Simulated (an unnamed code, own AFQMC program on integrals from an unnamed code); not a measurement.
# The aluminium atom (doublet): AFQMC on the coupled-cluster ladder, def2-TZVP, part 2 of 2

unnamed code, Gaussian basis, and an in-house AFQMC program on its integrals; all values are calculated; def2-TZVP, frozen cores. Earlier steps stand in the parts before.

## 10. B2PLYP (unrestricted)

in.yaml reads:

```yaml
crystal:
  periodic: [false, false, false]
  atoms:
    - {symbol: Al, position_ang: [0.000000, 0.000000, 0.000000]}
basis:
  gaussian: {orbitals: def2-TZVP}
magnetization: {spin_polarized: true, initial_magnetization: 1}
hamiltonian: {xc: {name: B2PLYP}}
correlation: {electrons: outside_noble_gas}
```

Started as:

```console
$ dft run in.yaml --threads 1 --pin off --events-out ev --progress --plain --max-ram 5120MiB --backend cpu
```

Standard output, shortened:

```text
Functional definition: B2PLYP
  name "B2PLYP"
  cite "Grimme, J. Chem. Phys. 124, 034108 (2006) doi:10.1063/1.2148954"
  cite "Becke, Phys. Rev. A 38, 3098 (1988) doi:10.1103/PhysRevA.38.3098"
  cite "Lee, Yang & Parr, Phys. Rev. B 37, 785 (1988) doi:10.1103/PhysRevB.37.785"
[...]
226 factors; integrals over basis functions are off by at most 1.6e-4 eV
[...]
mean field -6591.56004790 eV, -242.2353638405 hartree, gradient 5.8e-6 eV, S^2 0.759031; 0 other end points of the search recorded, 0 dependent functions left out
5 core orbitals not correlated: weight in the atoms' cores, before any rotation towards them, 1.000 or more for the frozen orbitals, at most 0.000 for the correlated occupied ones
reference -6591.56013956 eV, -242.2353672088 hartree; 2, 1 occupied and 30, 31 virtual orbitals, 226 factors
second order -1.27444321 eV of doubles, -0.00000000 eV of singles
Total energy: -6591.90423922 eV, -242.2480126383 hartree
```

Wall time 0.39 s (1 thread of AMD EPYC 7R13 (Zen 3), shared host).

From the report: ⟨S²⟩ of the determinant 0.759 (pure doublet: 0.75).

## 11. Full CI (quartet)

in.yaml reads:

```yaml
crystal:
  periodic: [false, false, false]
  atoms:
    - {symbol: Al, position_ang: [0.000000, 0.000000, 0.000000]}
basis:
  gaussian: {orbitals: def2-TZVP}
magnetization: {spin_polarized: false, initial_magnetization: 3}
correlation: {method: fci, electrons: outside_noble_gas}
```

Started as:

```console
$ dft run in.yaml --threads 1 --pin off --events-out ev --progress --plain --max-ram 15360MiB --backend cuda --devices 0, --max-vram 18GiB
```

Standard output:

```text
Functional definition: HF
  name "HF"
  cite "Fock, Z. Phys. 61, 126 (1930) doi:10.1007/BF01340294"
  parent pbe
  exchange = exact_x
  correlation = 0
343 factors; integrals over basis functions are off by at most 3.1e-8 eV
mean field evaluation 1: about -6578.3706 eV, gradient 6.6e0 eV
mean field evaluation 2: about -6578.3706 eV, gradient 6.6e0 eV
mean field evaluation 4: about -6579.3188 eV, gradient 5.1e-1 eV
mean field evaluation 8: about -6579.3250 eV, gradient 1.3e-5 eV
mean field evaluation 16: about -6579.3226 eV, gradient 5.2e-1 eV
mean field evaluation 32: about -6579.3249 eV, gradient 1.0e-2 eV
mean field -6579.32494691 eV, -241.7857321725 hartree, gradient 1.9e-6 eV, S^2 3.750000; 3 other end points of the search recorded, 0 dependent functions left out
5 core orbitals not correlated: weight in the atoms' cores, before any rotation towards them, 1.000 or more for the frozen orbitals, at most 0.000 for the correlated occupied ones
reference -6579.32494691 eV, -241.7857321725 hartree; 3, 0 occupied and 29, 32 virtual orbitals, 343 factors
state -6579.71093523 eV, -241.7999169814 hartree
Total energy: -6579.71093523 eV, -241.7999169814 hartree
```

Wall time 1.8 s (1 × NVIDIA H100 80GB HBM3 with 1 thread of AMD EPYC 7R13 (Zen 3), shared host).

From the report: 626 determinants, symmetry B2g.

## 12. Phaseless AFQMC, CISD trial on UHF

It reads the integrals that the CCSD(T) run on this determinant wrote.

Started as:

```console
$ afqmc ham --method phaseless --trial cisd --walkers 4000 --populations 20 --least-time 60 --time-step 0.005 --steps-per-block 50 --equilibration-blocks 28 --max-blocks 4000 --target-error 7e-05 --factor-cut 1e-05 --start spin_pure --seed 8161 --release-times 0.24,0.5,1,1.5 --release-step 0.02 --release-every 3 --taylor-order 6
```

Standard output:

```text
orbitals 32  electrons 2 1  factors 221 of 226
reference energy -241.87434929 Eh
CCSD correlation -0.05038175 Eh in 9 cycles, weight of the determinant in the CISD state 0.9305
energy of the start -241.924682 Eh
 block  time / (1/Eh)  mean weight  energy / Eh
     1     0.250  1.0000  -241.924741
     2     0.500  1.0000  -241.924859
     3     0.750  0.9999  -241.924994
     4     1.000  1.0000  -241.925138
     5     1.250  0.9999  -241.925256
     6     1.500  1.0000  -241.925395
     7     1.750  0.9999  -241.925550
     8     2.000  0.9999  -241.925661
     9     2.250  1.0000  -241.925708
    10     2.500  1.0000  -241.925742
    11     2.750  0.9999  -241.925819
    12     3.000  1.0000  -241.925931
    13     3.250  0.9999  -241.925995
    14     3.500  0.9998  -241.926019
    15     3.750  0.9999  -241.926103
    16     4.000  0.9999  -241.926143
    17     4.250  1.0001  -241.926175
    18     4.500  0.9999  -241.926317
    19     4.750  1.0000  -241.926219
    20     5.000  1.0000  -241.926282
    21     5.250  1.0000  -241.926179
    22     5.500  1.0000  -241.926120
    23     5.750  1.0002  -241.926222
    24     6.000  0.9998  -241.926237
    25     6.250  0.9999  -241.926210
    26     6.500  0.9997  -241.926175
    27     6.750  1.0000  -241.926247
    28     7.000  0.9999  -241.926242
    29     7.250  1.0000  -241.926302
    30     7.500  0.9997  -241.926294
    31     7.750  0.9999  -241.926245
    32     8.000  0.9999  -241.926408
    33     8.250  1.0001  -241.926171
    34     8.500  1.0000  -241.926113
    35     8.750  0.9998  -241.926259
    36     9.000  1.0000  -241.926264
    37     9.250  1.0000  -241.926079
    38     9.500  0.9999  -241.926156
    39     9.750  1.0001  -241.925938
    40    10.000  1.0000  -241.925980
    41    10.250  1.0000  -241.926095
    42    10.500  1.0000  -241.926219
    43    10.750  0.9999  -241.926434
    44    11.000  0.9999  -241.926195
    45    11.250  1.0000  -241.926104
    46    11.500  1.0002  -241.926106
    47    11.750  0.9997  -241.926107
    48    12.000  1.0001  -241.926014
    49    12.250  0.9998  -241.925983
    50    12.500  1.0001  -241.926041
    51    12.750  1.0001  -241.926150
    52    13.000  1.0000  -241.926169
    53    13.250  0.9999  -241.926124
    54    13.500  0.9998  -241.926080
    55    13.750  1.0000  -241.926254
    56    14.000  0.9999  -241.926227
    57    14.250  1.0001  -241.926218
    58    14.500  1.0000  -241.926282
    59    14.750  0.9999  -241.926216
    60    15.000  0.9998  -241.926227
    61    15.250  1.0000  -241.926213
    62    15.500  1.0001  -241.926216
    63    15.750  0.9999  -241.926242
    64    16.000  1.0001  -241.926208
    65    16.250  0.9999  -241.926187
    66    16.500  1.0001  -241.926334
    67    16.750  1.0002  -241.926169
    68    17.000  1.0000  -241.926305
    69    17.250  1.0000  -241.926300
    70    17.500  0.9999  -241.926245
    71    17.750  1.0000  -241.926376
    72    18.000  0.9998  -241.926205
    73    18.250  0.9999  -241.926308
    74    18.500  0.9999  -241.926406
    75    18.750  1.0000  -241.926307
    76    19.000  1.0001  -241.926217
    77    19.250  0.9999  -241.926051
    78    19.500  0.9999  -241.926108
error from the spread of 20 populations
released: time / (1/Eh)  energy / Eh  error  mean overlap
  0.24  -241.926208  0.000032  0.9999
  0.50  -241.926227  0.000035  0.9995
  1.00  -241.926245  0.000025  1.0001
  1.50  -241.926269  0.000021  0.9996
energy -241.926197 +/- 0.000034 Eh
```

Hardware: 1 × NVIDIA H100 80GB HBM3 with 2 threads of AMD EPYC 7R13 (Zen 3), shared host.

Energy -6583.1472 ± 0.0009 eV. Caveats: constraint bias not in the error.

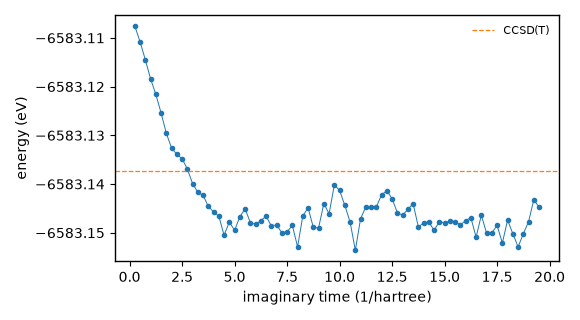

Block energies along the walk.

## 13. Phaseless AFQMC, single-determinant trial on UHF

It reads the integrals that the CCSD(T) run on this determinant wrote.

Started as:

```console
$ afqmc ham --method phaseless --trial hf --walkers 4000 --populations 20 --least-time 40 --time-step 0.005 --steps-per-block 20 --equilibration-blocks 112 --max-blocks 4000 --target-error 0.00033 --factor-cut 1e-05 --start spin_pure --seed 8206 --taylor-order 6
```

Standard output:

```text
orbitals 32  electrons 2 1  factors 221 of 226
reference energy -241.87434929 Eh
CCSD correlation -0.05038175 Eh in 9 cycles, weight of the determinant in the CISD state 0.9305
energy of the start -241.874493 Eh
 block  time / (1/Eh)  mean weight  energy / Eh
     1     0.100  1.0001  -241.879152
     2     0.200  1.0001  -241.883156
     3     0.300  1.0002  -241.886585
     4     0.400  1.0002  -241.889660
     5     0.500  1.0002  -241.892744
     6     0.600  1.0002  -241.895325
     7     0.700  1.0001  -241.897788
     8     0.800  1.0001  -241.899882
     9     0.900  1.0000  -241.902006
    10     1.000  1.0001  -241.904092
    15     1.500  1.0000  -241.909937
    22     2.200  1.0000  -241.916228
    29     2.900  0.9999  -241.920957
    36     3.600  0.9997  -241.921264
    43     4.300  0.9999  -241.922075
    50     5.000  1.0001  -241.925561
    57     5.700  1.0002  -241.925271
    64     6.400  1.0000  -241.925290
    71     7.100  1.0000  -241.924999
    78     7.800  1.0000  -241.925408
    85     8.500  1.0002  -241.924776
    92     9.200  0.9998  -241.924800
    99     9.900  1.0000  -241.925873
   106    10.600  1.0000  -241.925490
   113    11.300  1.0001  -241.925087
   120    12.000  1.0002  -241.922985
   127    12.700  1.0000  -241.924171
   134    13.400  1.0000  -241.923510
   141    14.100  1.0001  -241.924662
   148    14.800  0.9999  -241.924353
   155    15.500  0.9998  -241.925109
   162    16.200  1.0001  -241.926234
   169    16.900  1.0001  -241.926954
   176    17.600  1.0001  -241.924589
   183    18.300  1.0000  -241.924384
   190    19.000  1.0002  -241.925259
   197    19.700  1.0000  -241.923738
   204    20.400  1.0002  -241.924173
   211    21.100  0.9996  -241.925065
   218    21.800  1.0000  -241.922969
   225    22.500  1.0001  -241.925224
   232    23.200  0.9995  -241.923877
   239    23.900  0.9997  -241.924165
   246    24.600  1.0002  -241.922476
   253    25.300  1.0001  -241.922120
   260    26.000  0.9998  -241.924454
   267    26.700  1.0002  -241.923019
   274    27.400  0.9999  -241.924447
   281    28.100  0.9999  -241.924066
error from the spread of 20 populations
energy -241.924170 +/- 0.000329 Eh
```

Energy -6583.0920 ± 0.0089 eV. Caveats: constraint bias not in the error.

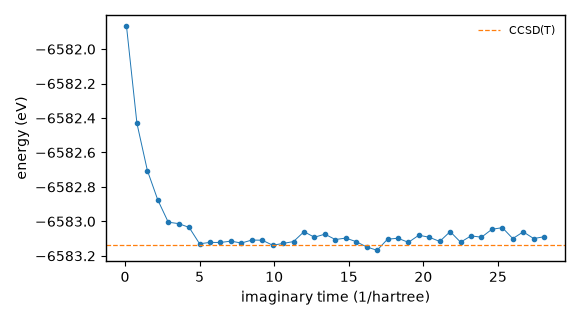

Block energies along the walk.

## 14. Free-projection AFQMC, CISD trial on UHF

It reads the integrals that the CCSD(T) run on this determinant wrote.

Started as:

```console
$ afqmc ham --method free --trial cisd --walkers 4000 --time-step 0.03 --max-blocks 4000 --target-error 0.00013 --factor-cut 1e-05 --seed 8445 --times 0,0.3,0.6,1.2,1.8,2.4,3.6,4.8,6 --taylor-order 8
```

Standard output:

```text
orbitals 32  electrons 2 1  factors 221 of 226
reference energy -241.87434929 Eh
CCSD correlation -0.05038175 Eh in 9 cycles, weight of the determinant in the CISD state 0.9305
repeat  energy at the last time / Eh  error
    10  -241.926321  0.000039
    20  -241.926327  0.000022
    30  -241.926323  0.000016
time / (1/Eh)  energy / Eh  error  mean overlap
  0.00  -241.924727  0.000000  1.0749
  0.30  -241.925272  0.000003  1.0736
  0.60  -241.925601  0.000004  1.0735
  1.20  -241.925947  0.000006  1.0720
  1.80  -241.926120  0.000006  1.0715
  2.40  -241.926203  0.000007  1.0712
  3.60  -241.926262  0.000008  1.0737
  4.80  -241.926284  0.000011  1.0750
  6.00  -241.926324  0.000015  1.0723
energy -241.926324 +/- 0.000015 Eh
```

Energy -6583.1507 ± 0.0004 eV. Caveats: remainder of the start not in the error.

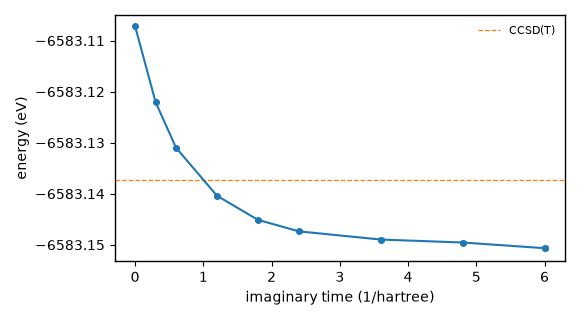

Energy against projection time, with error bars.

## 15. AFQMC on the ladder

The full CI on restricted orbitals is not used as the yardstick for these unrestricted rows.

On the UHF determinant, counted from CCSD(T) (a yardstick, not exact):

```
                                                              level  energy (eV)  from CCSD(T) (kcal/mol)  statistical error (kcal/mol)
                                                                 HF   -6581.7363                   +32.31                                    
                                                                MP2   -6582.6884                   +10.35                                    
                                                               CCSD   -6583.1073                    +0.69                                    
                                                            CCSD(T)   -6583.1374                     0.00                                    
              Phaseless AFQMC, CISD trial, step 0.005, 4000 walkers   -6583.1472                    -0.23                          0.02
Phaseless AFQMC, single-determinant trial, step 0.005, 4000 walkers   -6583.0920                    +1.05                          0.21
         Free-projection AFQMC, CISD trial, step 0.03, 4000 walkers   -6583.1507                    -0.31                          0.01
```

The functionals' totals stand on their own zeros and serve differences with other points: PBE -6591.349 eV; r2SCAN -6594.150 eV; PBE0 -6591.930 eV; B3LYP -6595.702 eV; wB97M-V -6594.609 eV; B2PLYP -6591.904 eV.

## 16. Summary of results

The summary covers parts 1 to 2.

```
                                                     quantity                  value
              Phaseless AFQMC, CISD trial on UHF from CCSD(T)  -0.23 ± 0.02 kcal/mol
Phaseless AFQMC, single-determinant trial on UHF from CCSD(T)  +1.05 ± 0.21 kcal/mol
        Free-projection AFQMC, CISD trial on UHF from CCSD(T)  -0.31 ± 0.01 kcal/mol
```

What this shows: On UHF the phaseless walk with the CISD trial lies -0.23 kcal/mol from CCSD(T), 11 times its error bar. A single-determinant trial moves the result by +1.27 kcal/mol. Free projection has no constraint; at the last time it gives -0.31 ± 0.01 kcal/mol, and from a start that isn't spin pure other spins can mix in. Error bars are statistical and leave out the constraint, the time step and what remains of the start.
